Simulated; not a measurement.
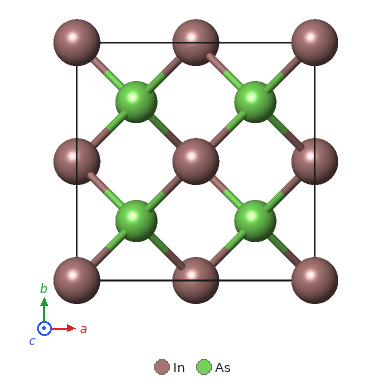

Figure: ball-and-stick view along the c axis. One conventional unit cell is framed, with atoms on its boundary repeated.

Lattice: a = 5.976 Å, b = 5.976 Å, c = 5.976 Å, α = 90.00°, β = 90.00°, γ = 90.00°.

Sticks mark As–In up to 3.26 Å (cut-off distances).

The composition is InAs.

Which of the Bravais lattices applies?

Face-centred cubic.

What is the coordination of As?

Four In in a tetrahedral arrangement at about 2.6 Å.

Describe the bonded network.

The bonds build a three-dimensional framework.

The structure was taken from a structure as deposited in the Crystallography Open Database. The cell was then strained or its atoms displaced on purpose. The atoms were relaxed in a fixed cell with the program, DFT, PBE, plane-wave PAW, scalar-relativistic, frozen cores.

At this level of theory the cell isn't at rest (compressed, at 6 GPa), so its distances can differ from those at equilibrium, the more so the softer the solid.

The run behind this (2 atoms in its input) took 32 s on one thread of Intel Xeon at 2.5 GHz (Skylake/Cascade Lake), with a peak memory of 0.44 GiB. The host was shared, so the time is rough. The program was a development build.
